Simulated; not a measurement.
**SiH₃Br (singlet): one geometry, many settings at distance Br1–H2 along a hydrogen transfer = 1.856 Å**

What do other methods and options give for SiH₃Br (singlet) at this geometry, and how long do they take?

Computed with an electronic-structure code, Gaussian basis. Level: the settings change from run to run.

6 further runs of the same task are left out: 6 that didn't finish.

## Step 1: The system

The geometry derives from fragments relaxed apart (PBE0/def2-TZVP) and kept rigid, so it is no stationary point. A hydrogen atom is moved between rigid fragments. No spin-orbit coupling is included. The filled d shell of Br may be among the frozen orbitals whatever the setting's name suggests; the logs give the count.

5 atoms, charge 0, spin multiplicity 1.

Atoms are counted from 1 here; the program's logs count them from 0.

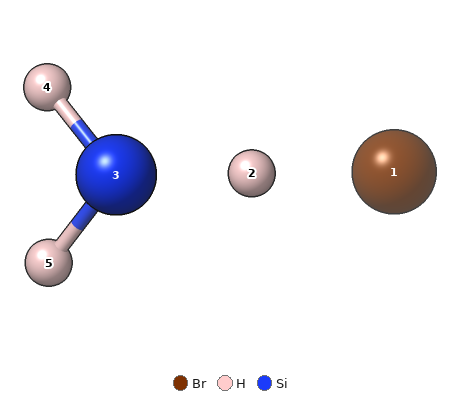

The geometry (bromine brown, hydrogen pink, silicon blue); atoms are numbered from 1 in the order of the file.

Coordinates:

```xyz
5

Br   -1.0101    0.0159    0.0000
H     0.8459    0.0159    0.0000
Si    2.6119    0.0159    0.0000
H     3.2241   -0.8584    1.0900
H     3.2241   -0.8584   -1.0900
```

## Step 2: CCSD on RHF/cc-pVDZ

File in.yaml:

```yaml
crystal:
  periodic: [false, false, false]
  atoms:
    - {symbol: Br, position_ang: [-1.010077, 0.015876, 0.000000]}
    - {symbol: H, position_ang: [0.845923, 0.015876, 0.000000]}
    - {symbol: Si, position_ang: [2.611923, 0.015876, 0.000000]}
    - {symbol: H, position_ang: [3.224103, -0.858408, 1.090012]}
    - {symbol: H, position_ang: [3.224103, -0.858408, -1.090012]}
basis:
  gaussian: {orbitals: cc-pVDZ}
magnetization: {spin_polarized: false}
correlation: {method: ccsd, electrons: outside_noble_gas}
```

Launch:

```
$ dft run in.yaml --threads 1 --pin off --events-out ev --progress --plain --max-ram 2393MiB
```

Output (excerpt; [...] marks lines left out):

```text
Functional definition: HF
  name "HF"
  cite "Fock, Z. Phys. 61, 126 (1930) doi:10.1007/BF01340294"
  parent pbe
[...]
631 factors; integrals over basis functions are off by at most 1.4e-3 eV
[...]
mean field -77904.58343255 eV, -2862.9406355231 hartree, gradient 2.7e-6 eV, S^2 0.000000; 0 other end points of the search recorded, 0 dependent functions left out; unrestricted orbitals would lower it
19 core orbitals not correlated: weight in the atoms' cores, before any rotation towards them, 1.000 or more for the frozen orbitals, at most 0.000 for the correlated occupied ones
reference -77904.58343255 eV, -2862.9406355231 hartree; 7, 7 occupied and 34, 34 virtual orbitals, 631 factors
second order -6.34324253 eV of doubles, -0.00000000 eV of singles
cycle   1  -7.06855008 eV  change   -7.3e-1 eV  update   9.1e-2
[...]
cycle  14  -7.46285836 eV  change   -8.8e-6 eV  update   1.1e-5
Total energy: -77912.04629091 eV, -2863.2148905091 hartree
```

Wall time 1.5 s (1 thread of AMD EPYC 7R43, shared host).

From the report: correlation -7.4629 eV; T1 0.025; largest double amplitude 0.21.

## Step 3: NEVPT2(12,7)/STO-3G

Edit in.yaml of step 2 so:

```diff
@@ -9,4 +9,3 @@
 basis:
-  gaussian: {orbitals: cc-pVDZ}
-magnetization: {spin_polarized: false}
-correlation: {method: ccsd, electrons: outside_noble_gas}
+  gaussian: {orbitals: STO-3G, point_charges: [{charge: 1.00, position_ang: [7.397, 0.687, 0.503]}]}
+correlation: {method: sc_nevpt2, electrons: valence, active_space: {window: {electrons: 12, orbitals: 7}, states: [{multiplicity: 1, weights: [0.5, 1, 1, 1]}, {multiplicity: 3, weights: [1]}]}}
```

Launched as before.

Output (excerpt; [...] marks lines left out):

```text
Functional definition: HF
  name "HF"
  cite "Fock, Z. Phys. 61, 126 (1930) doi:10.1007/BF01340294"
  parent pbe
[...]
394 factors; integrals over basis functions are off by at most 7.2e-8 eV
[...]
mean field -77058.08702255 eV, -2831.8324662315 hartree, gradient 1.2e-6 eV, S^2 0.000000; 0 other end points of the search recorded, 0 dependent functions left out; unrestricted orbitals would lower it
reference -77058.08702255 eV, -2831.8324662315 hartree; 26, 26 occupied and 4, 4 virtual orbitals, 394 factors
state -77059.08868096 eV, -2831.8692764988 hartree
state -77057.73180768 eV, -2831.8194123257 hartree
state -77057.73099141 eV, -2831.8193823284 hartree
state -77054.16935024 eV, -2831.6884944294 hartree
state -77059.08868096 eV, -2831.8692764988 hartree; corrected -77060.23926868 eV, -2831.9115598178 hartree
state -77057.73180768 eV, -2831.8194123257 hartree; corrected -77058.82166414 eV, -2831.8594638120 hartree
state -77057.73099141 eV, -2831.8193823284 hartree; corrected -77058.82074513 eV, -2831.8594300389 hartree
state -77054.16935024 eV, -2831.6884944294 hartree; corrected -77055.77053409 eV, -2831.7473368507 hartree
state -77058.33586027 eV, -2831.8416108489 hartree
state -77058.33586027 eV, -2831.8416108489 hartree; corrected -77059.48107378 eV, -2831.8836966691 hartree
Total energy: -77058.44747811 eV, -2831.8457127288 hartree
```

Wall time 0.81 s (1 thread of AMD EPYC 7R43, shared host).

From the report: 49 determinants; active occupations (of the averaged states) 2.00, 2.00, 1.95, 1.78, 1.78, 1.39, 1.10.

## Step 4: NEVPT2(8,5)/6-31G

File in.yaml:

```yaml
crystal:
  periodic: [false, false, false]
  atoms:
    - {symbol: Br, position_ang: [-1.010077, 0.015876, 0.000000]}
    - {symbol: H, position_ang: [0.845923, 0.015876, 0.000000]}
    - {symbol: Si, position_ang: [2.611923, 0.015876, 0.000000]}
    - {symbol: H, position_ang: [3.224103, -0.858408, 1.090012]}
    - {symbol: H, position_ang: [3.224103, -0.858408, -1.090012]}
basis:
  gaussian: {orbitals: 6-31G, point_charges: [{charge: 0.50, position_ang: [6.565, 0.434, 0.232]}]}
correlation: {method: sc_nevpt2, electrons: valence, active_space: {window: {electrons: 8, orbitals: 5}}}
output: {forces: true}
```

Same command.

Output (excerpt; [...] marks lines left out):

```text
Functional definition: HF
  name "HF"
  cite "Fock, Z. Phys. 61, 126 (1930) doi:10.1007/BF01340294"
  parent pbe
[...]
497 factors; integrals over basis functions are off by at most 7.0e-4 eV
[...]
mean field -77893.85716246 eV, -2862.5464523677 hartree, gradient 8.5e-6 eV, S^2 0.000000; 0 other end points of the search recorded, 0 dependent functions left out; unrestricted orbitals would lower it
reference -77893.85716246 eV, -2862.5464523677 hartree; 26, 26 occupied and 22, 22 virtual orbitals, 497 factors
state -77894.82954991 eV, -2862.5821869475 hartree
state -77894.82954991 eV, -2862.5821869475 hartree; corrected -77900.80347917 eV, -2862.8017247985 hartree
[...]
WARN: the results are in doubt because close orbitals or states may skew the forces
Total energy: -77900.80347917 eV, -2862.8017247985 hartree
Atom 0 at    -1.010077     0.015876     0.000000 Å, force     0.794377    -0.178784     0.000012 eV/Å
Atom 1 at     0.845923     0.015876     0.000000 Å, force    -0.081533     0.445521     0.003865 eV/Å
Atom 2 at     2.611923     0.015876     0.000000 Å, force    -0.793829    -0.661080    -0.031955 eV/Å
Atom 3 at     3.224103    -0.858408     1.090012 Å, force     0.002495     0.200779     0.445749 eV/Å
Atom 4 at     3.224103    -0.858408    -1.090012 Å, force    -0.018845     0.207687    -0.428304 eV/Å
Dipole moment:     0.460343     0.031332    -0.006659 e Å
In doubt: close orbitals or states may skew the forces
```

Run time: 3.9 s. Hardware: 1 thread of AMD EPYC 7R43, shared host.

From the report: 25 determinants; active occupations 2.00, 2.00, 2.00, 1.75, 0.25. The program marks this result as in doubt; its last lines say why.

## Step 5: MP2 on RHF/def2-SVPD

Edit in.yaml of step 4 so:

```diff
@@ -9,4 +9,5 @@
 basis:
-  gaussian: {orbitals: 6-31G, point_charges: [{charge: 0.50, position_ang: [6.565, 0.434, 0.232]}]}
-correlation: {method: sc_nevpt2, electrons: valence, active_space: {window: {electrons: 8, orbitals: 5}}}
-output: {forces: true}
+  gaussian: {orbitals: def2-SVPD, fitting: {mean_field: def2-universal-jkfit}}
+magnetization: {spin_polarized: false}
+correlation: {method: mp2, electrons: outside_noble_gas}
+scf: {lower_state_search: off}
```

The command is unchanged.

Output (excerpt; [...] marks lines left out):

```text
Functional definition: HF
  name "HF"
  cite "Fock, Z. Phys. 61, 126 (1930) doi:10.1007/BF01340294"
  parent pbe
[...]
448 factors; integrals over basis functions are off by at most 3.8e-1 eV
[...]
mean field -77894.49664565 eV, -2862.5699529416 hartree, gradient 2.6e-6 eV, S^2 0.000000; 0 other end points of the search recorded, 0 dependent functions left out
19 core orbitals not correlated: weight in the atoms' cores, before any rotation towards them, 1.000 or more for the frozen orbitals, at most 0.000 for the correlated occupied ones
reference -77894.49664565 eV, -2862.5699529416 hartree; 7, 7 occupied and 63, 63 virtual orbitals, 448 factors
second order -6.85184482 eV of doubles, -0.00000000 eV of singles
Total energy: -77901.34849048 eV, -2862.8217535944 hartree
Checks for a lower state left out: stability, starts, cluster_reference, orbital_swaps, neighbouring_geometries, increment
```

It took 0.36 s on 1 thread of AMD EPYC 7R43, shared host.

## Step 6: The runs in one table

Where basis and cores are those of an earlier RCCSDT(Q)/cc-pVDZ run (-77912.3810 eV), and the state is the same kind, the miss against it is given. † marks a result that the program doubts.

```csv
level,correlated,functions,energy (eV),from RCCSDT(Q) (meV),time
CCSD on RHF/cc-pVDZ,outside noble gas,60,-77912.0463,334.7,1.5 s
"NEVPT2(12,7)/STO-3G (mean of several states, beside a point charge)",valence,30,-77058.4475,,0.81 s
"NEVPT2(8,5)/6-31G (beside a point charge) †",valence,48,-77900.8035,,3.9 s
MP2 on RHF/def2-SVPD,outside noble gas,89,-77901.3485,,0.36 s
```

## Step 7: Outcome

| quantity | value |
| --- | --- |
| runs | 4 |
| quickest | MP2 on RHF/def2-SVPD, 0.36 s |
| slowest | NEVPT2(8,5)/6-31G (beside a point charge) †, 3.9 s |

In words: Total energies in different bases, with other cores or another treatment of relativity can't be set against each other. NEVPT2(8,5)/6-31G (beside a point charge) † took 11 times as long as MP2 on RHF/def2-SVPD; the jobs differ in more than the method.
